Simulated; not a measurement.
**Lattice dynamics of Te2Pt (Moncheite, P-3m1)**

Aim: the vibrations of Te2Pt (Moncheite, P-3m1), their spectra, and whether the structure is stable.

Program: an electronic-structure code. Level of theory: DFT PBEsol, scalar-relativistic, plane waves, PAW; PAW set soft_1. Results are calculated unless marked as measured.

The experiments to compare with:

For PtTe2, trigonal 1T (small single crystal), “Transport properties of semimetallic transition metal dichalcogenides” (2018, arxiv:1807.08227) gives, by single-crystal X-ray diffraction: lattice constant a 4.0257 Å [measurement temperature not stated]; lattice constant c 5.2235 Å [measurement temperature not stated].

For PtTe2, CdI2-type (1T) (self-flux grown single crystal, 300 K), “Experimental evidence of type-II Dirac fermions in PtSe2” (2017, arxiv:1703.04242) gives, by Raman spectroscopy: Raman mode (Eg, in-plane Te vibration) 110 cm⁻¹; Raman mode (A1g, out-of-plane Te vibration) 157 cm⁻¹.

Report form: the programs' logs are mostly left out.

The database entry behind the starting cell differs from later determinations by our own check (about 0.4 % short, ideal inner coordinate), so it need not match the best structure at ambient conditions.

**1. The starting structure**

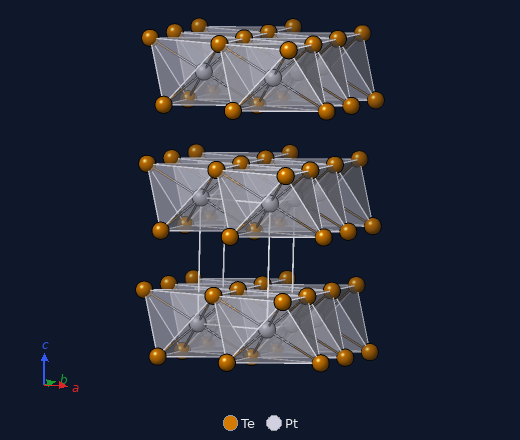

The starting structure, seen slightly off an axis (tellurium orange, platinum light grey). 1×2×2 cells are drawn. Some periodic images of atoms are drawn too.

Structure file:

```cif
data_structure
_symmetry_space_group_name_H-M 'P-3m1'
_symmetry_Int_Tables_number 164
_cell_length_a 4.0100
_cell_length_b 4.0100
_cell_length_c 5.2010
_cell_angle_alpha 90.000
_cell_angle_beta 90.000
_cell_angle_gamma 120.000
_cell_volume 72.43
loop_
_atom_site_label
_atom_site_type_symbol
_atom_site_symmetry_multiplicity
_atom_site_Wyckoff_symbol
_atom_site_fract_x
_atom_site_fract_y
_atom_site_fract_z
_atom_site_occupancy
Te1 Te 2 d 0.33333 0.66667 0.25000 1
Pt1 Pt 1 a 0.00000 0.00000 0.00000 1
```

**2. Coarse relaxation**

A rough relaxation comes first, because large forces or stress need no tight tolerances yet.

input.yaml reads:

```yaml
crystal:
  lattice:
    - [4.01, 0.0, 0.0]
    - [-2.005, 3.4727618692, 0.0]
    - [0.0, 0.0, 5.201]
  atoms:
    - { symbol: Te, position: [0.3333333333, 0.6666666667, 0.25] }
    - { symbol: Te, position: [0.6666666667, 0.3333333333, 0.75] }
    - { symbol: Pt, position: [0.0, 0.0, 0.0] }
kpoints:
  mp_grid: { grid: [6, 6, 4] }
hamiltonian:
  xc: pbesol
  pseudopotentials: { kind: paw, paw: { folder: soft_1 }, xc_functional: pbe }
scf:
  occupations: { method: gaussian, width: 0.1 }
output:
  forces: true
  stress: true
  eigenvalues: true
relax:
  adjacent_minimum: "off"
  f_tol: 0.05
  max_steps: 80
  cell: { stress_tol: 0.5 }
```

On the command line:

```
$ dft run input.yaml --threads 4 --pin off --max-ram 8192MiB --backend cpu --events-out ev --progress --plain --runs-dir out
```

Elapsed: 11 s, on 4 threads of AMD EPYC (Zen 3), shared host; peak memory 0.42 GiB.

Relaxation path:

```csv
step,energy less that of the first step (eV),largest force component (eV/Å),pressure (GPa),volume (Å³)
1,0.0000,0.7887,4.01,72.43
2,0.1580,1.2667,-4.81,73.59
3,-0.0484,0.1979,-0.95,73.41
4,-0.0522,0.0184,-0.07,73.10
5,-0.0524,0.0185,-0.07,73.10
```

The log counts 1 steps on a newly chosen plane-wave basis, not all of them marked here; energy and pressure can jump at such steps. Relaxation step 2 was tried and not accepted.

The run keeps the 12 symmetry operations that it works with, so distortions that break them were not tested.

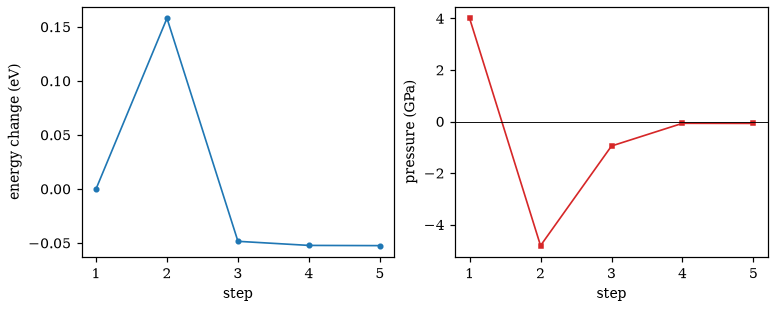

Energy and pressure along the relaxation.

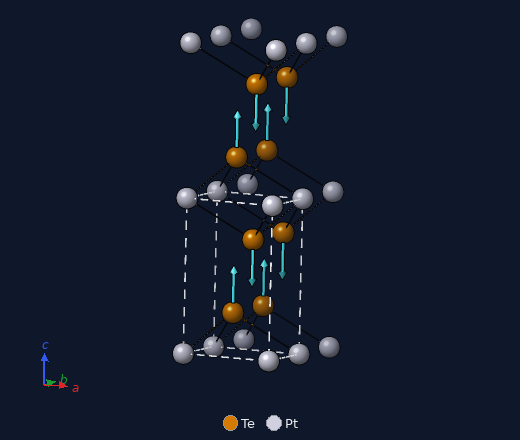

Displacements in the relaxation, exaggerated, measured against the changing cell; the longest in the cell stands for 0.06 Å. Bonds to atoms that aren't drawn are left out. 1×2×2 cells are drawn. Some periodic images of atoms are drawn too.

```csv
"conventional cell, symmetrised",before,after,change
a (Å),4.010,4.038,+0.7 %
b (Å),4.010,4.038,+0.7 %
c (Å),5.201,5.177,-0.5 %
volume (Å³/atom),24.14,24.37,+0.9 %
```

The atoms that moved most (Å, as changes of fractional coordinates times the final cell):

```csv
atom,dx,dy,dz,length
Te2,0.000,0.000,-0.057,0.057
Te1,0.000,0.000,0.057,0.057
```

Final coordinates:

```xyz
3
Lattice="4.0381 0.0000 0.0000 -2.0190 3.4971 0.0000 0.0000 0.0000 5.1766" Properties=species:S:1:pos:R:3 pbc="T T T"
Te    0.0000    2.3314    1.3511
Te    2.0190    1.1657    3.8255
Pt    0.0000    0.0000    0.0000
```

Numbers from this step:

```yaml
pressure: -0.07081 GPa
volume_per_atom: 24.37 Å³
gap_on_the_k_mesh: 0 eV
```

In this step the volume went from 24.14 to 24.37 Å³/atom.

**3. Relaxation**

Harmonic phonons are second derivatives at a point where the forces vanish, and they are wanted at zero stress, so atoms and cell are relaxed first.

input.yaml, the sections that differ from step 2:

```yaml
crystal:
  lattice:
    - [4.0380505046, 0.0, 0.0]
    - [-2.0190252523, 3.4970543187, 0.0]
    - [0.0, 0.0, 5.1766039867]
  atoms:
    - { symbol: Te, position: [0.3333333333, 0.6666666667, 0.2609995097] }
    - { symbol: Te, position: [0.6666666667, 0.3333333333, 0.7390004903] }
    - { symbol: Pt, position: [0.0, 0.0, 0.0] }
kpoints:
  mp_grid: { grid: [15, 15, 10] }
output:
  forces: true
  stress: true
  eigenvalues: true
  write_density: true
  write_potential: true
  elf: true
  volumetric_format: npy
relax:
  adjacent_minimum: "off"
  f_tol: 0.005
  max_steps: 80
  cell: { stress_tol: 0.05 }
# hamiltonian, scf: as in step 2
```

The job ended after 63 s (4 threads; peak memory 0.72 GiB).

Step by step:

```csv
step,energy less that of the first step (eV),largest force component (eV/Å),pressure (GPa),volume (Å³)
1,0.0000,0.0050,-0.07,73.10
2,-0.0006,0.0291,0.08,72.57
3,0.0007,0.0870,0.04,72.89
4,-0.0007,0.0004,-0.01,72.78
5*,-0.0006,0.0003,-0.01,72.78
```

Relaxation steps marked * repeat the geometry before them on a plane-wave basis chosen anew for their cell, so energy and pressure can jump there. Relaxation step 3 was tried and not accepted.

The run keeps the 12 symmetry operations that it works with, so distortions that break them were not tested.

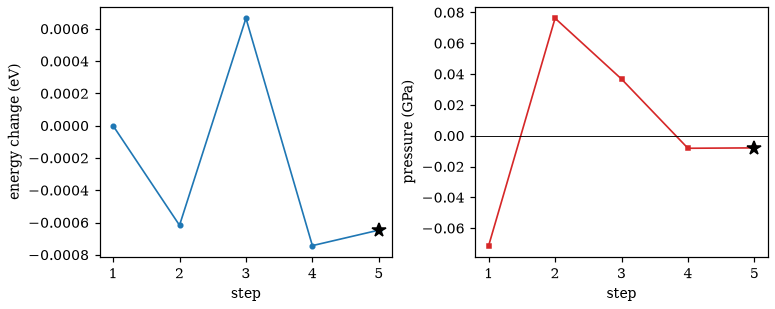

Energy and pressure along the relaxation. Stars mark steps on a basis chosen anew.

```csv
"conventional cell, symmetrised",before,after,change
a (Å),4.038,4.044,+0.2 %
b (Å),4.038,4.044,+0.2 %
c (Å),5.177,5.138,-0.7 %
volume (Å³/atom),24.37,24.26,-0.4 %
```

Final coordinates:

```xyz
3
Lattice="4.0442 0.0000 0.0000 -2.0221 3.5024 0.0000 0.0000 0.0000 5.1381" Properties=species:S:1:pos:R:3 pbc="T T T"
Te    0.0000    2.3349    1.3464
Te    2.0221    1.1675    3.7918
Pt    0.0000    0.0000    0.0000
```

This step gave:

* pressure: -0.007879 GPa
* volume per atom: 24.26 Å³

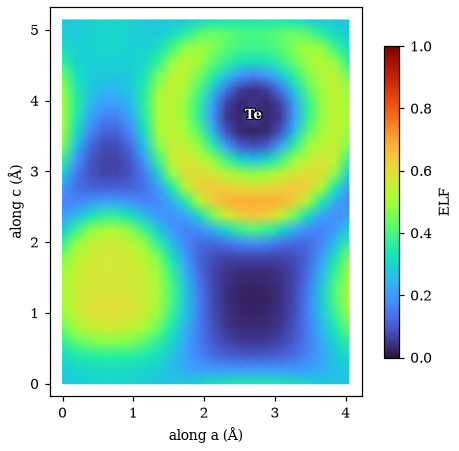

ELF in the ac plane at fractional y = 0.333, with atoms of Te within 0.2 Å of it. It is the smooth field of the valence electrons, not physical close to the nuclei.

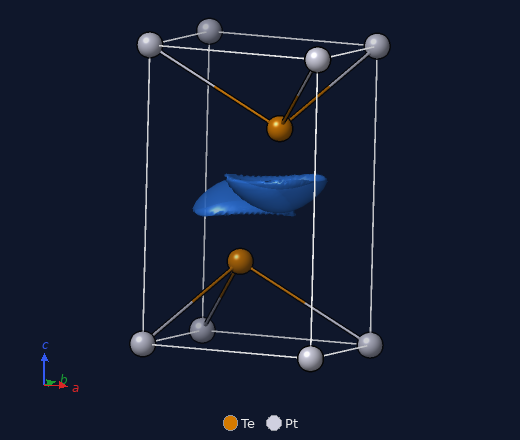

Surface of ELF = 0.61. Bonds to atoms that aren't drawn are left out.

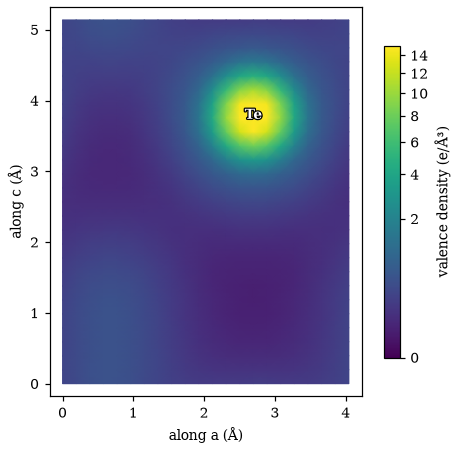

Valence density in the ac plane at fractional y = 0.333, with atoms of Te within 0.2 Å of it. It is the smooth field of the valence electrons, not physical close to the nuclei. The colour scale is stretched toward low values.

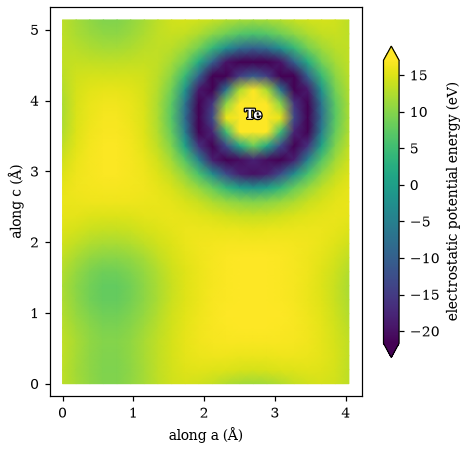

Electrostatic potential energy in the ac plane at fractional y = 0.333, with atoms of Te within 0.2 Å of it. With pseudopotentials it is smooth inside the atoms' cores, unlike the true potential.

In this step the volume went from 24.37 to 24.26 Å³/atom.

**4. Relaxing to small forces for the phonons**

Phonons need a cell at rest on their own settings, so the relaxation is repeated with tight tolerances on forces and stress, using the mesh and the filling of the phonon run that follows.

input.yaml, the sections that differ from step 3:

```yaml
crystal:
  lattice:
    - [4.044230411, 0.0, 0.0]
    - [-2.0221152055, 3.5024062747, 0.0]
    - [0.0, 0.0, 5.1381498189]
  atoms:
    - { symbol: Te, position: [0.3333333333, 0.6666666667, 0.2620343794] }
    - { symbol: Te, position: [0.6666666667, 0.3333333333, 0.7379656206] }
    - { symbol: Pt, position: [0.0, 0.0, 0.0] }
scf:
  occupations: { method: methfessel_paxton, width: 0.2 }
output:
  forces: true
  stress: true
  eigenvalues: true
relax:
  adjacent_minimum: "off"
  f_tol: 0.001
  max_steps: 60
  cell: { stress_tol: 0.01 }
# kpoints, hamiltonian: as in step 3
```

Run time: 54 s. Hardware: 4 threads; peak memory 0.72 GiB; 3.3 min of CPU time.

Little changed from the start: no atom moved by 0.005 Å and no cell edge by 0.1 %.

This step gave:

- pressure: -1.96e-4 GPa

The largest force component left is 0.012 meV/Å and the pressure is 0.000 GPa, within the tolerances set. The cell now holds 24.26 Å³/atom.

**5. Zone-centre response**

The zone centre is the only wavevector solved here; it holds the modes that light can see, as far as symmetry allows. No field response is asked, since the mesh shows no gap.

input.yaml, the sections that differ from step 4:

```yaml
crystal:
  lattice:
    - [4.0442821069, 0.0, 0.0]
    - [-2.0221410535, 3.5024510447, 0.0]
    - [0.0, 0.0, 5.1381840188]
  atoms:
    - { symbol: Te, position: [0.3333333333, 0.6666666667, 0.2619605246] }
    - { symbol: Te, position: [0.6666666667, 0.3333333333, 0.7380394754] }
    - { symbol: Pt, position: [0.0, 0.0, 0.0] }
output:
  eigenvalues: true
phonons:
  method: dfpt
# kpoints, hamiltonian, scf: as in step 4
# relax: removed
```

Run time: 4.7 min. Hardware: 4 threads; peak memory 3.7 GiB; 16 min of CPU time.

Numbers from this step:

```
sum-rule residual before enforcement                    : 3.41e-5 eV/Å²
point group                                             : -3m
highest optical mode at the zone centre (no LO-TO term) : 170.2 cm⁻¹
lowest optical zone-centre mode                         : 105.4 cm⁻¹
```

Patterns of degenerate modes are one choice out of their space. Modes at Γ, with each element's share of the kinetic energy:

```csv
mode,frequency (cm⁻¹),symmetry,Te %,Pt %
1,0.0,acoustic,57,43
2,0.0,acoustic,57,43
3,0.0,acoustic,57,43
4,105.4,Eg,100,0
5,105.4,Eg,100,0
6,152.3,A1g,100,0
7,161.5,A2u,43,57
8,170.2,Eu,43,57
9,170.2,Eu,43,57
```

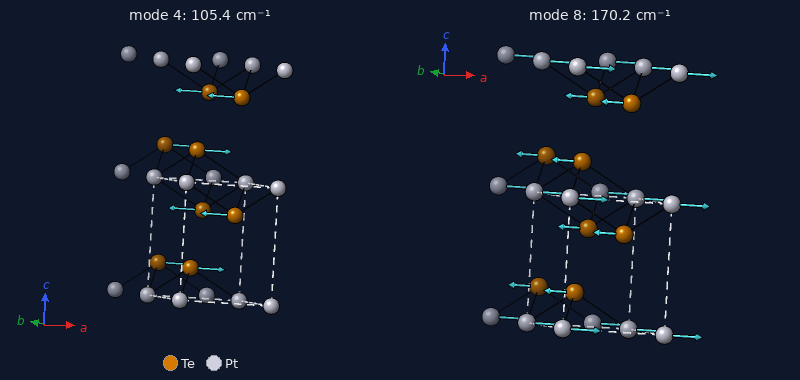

Displacement patterns of modes 4 and 8 at Γ; arrows are exaggerated. Bonds to atoms that aren't drawn are left out. 1×2×2 cells are drawn. Some periodic images of atoms are drawn too.

Before it was imposed, the acoustic sum rule was missed by 3.4e-5 eV/Å². Small misses are needed for a sound result but don't prove that mesh and cutoff are converged. The lowest optical mode is real, 105 cm⁻¹.

**6. Results**

| Item | Value |
| --- | --- |
| space group after relaxation (within 0.01 Å) | P-3m1 |
| volume per atom | 24.3 Å³ |
| electronic character | no gap on this mesh |
| highest optical mode at the zone centre (no LO-TO term) | 170 cm⁻¹ |
| lowest optical zone-centre mode | 105 cm⁻¹ |
| imaginary modes at Γ (the only wavevector solved) | none |

What this shows: The structure is stable against zone-centre distortions, since no mode there is imaginary; other wavevectors were not solved, so zone-boundary instabilities are untested. The optical modes at Γ span 105 to 170 cm⁻¹. No dispersion was computed. With no gap, or one that is small against the smearing, the frequencies hang on the k mesh and the smearing, most of all near Kohn anomalies. Spin-orbit coupling is left out, which can matter for the heavy elements here. The PAW files were made for PBE and serve the other functionals too. These are harmonic frequencies at zero temperature: anharmonic shifts, linewidths and thermal expansion are left out.

Calculation against experiment:

| quantity | measured | PBEsol, PAW; PAW set soft_1 |
| --- | --- | --- |
| lattice constant a (Å) | 4.0257 | 4.044 (+0.5 %) |
| lattice constant c (Å) | 5.2235 | 5.138 (-1.6 %) |
| Raman mode, Eg, in-plane Te vibration (cm⁻¹) | 110 | 105 (-4.2 %) |
| Raman mode, A1g, out-of-plane Te … (cm⁻¹) | 157 | 152 (-3.0 %) |

Measured values from arxiv:1807.08227 (2018) and arxiv:1703.04242 (2017).

Verdict: The lattice constant a is off by +0.5 %: good agreement. The lattice constant c is off by -1.6 %: fair agreement. The Raman mode is off by -4.2 %: fair agreement. The Raman mode is off by -3.0 %: fair agreement. The grades are ours: good and fair within 0.7 and 1.5 % for the lattice constant a, 0.8 and 2 % for the lattice constant c and 3 and 7 % for the Raman mode. For lattice constants and Raman mode the calculation has a static lattice, without zero-point motion or thermal expansion (measured at up to 300 K).

[Logs are printed without paths, hosts, clocks, repeated set-up lines and the standing remarks that a program may print on its own settings, such as how far it seeks lower states.]

[Hosts, paths, dates, database ids (printed as entryN), source tags and the programs' standing remarks are cut or masked in the printed files.]
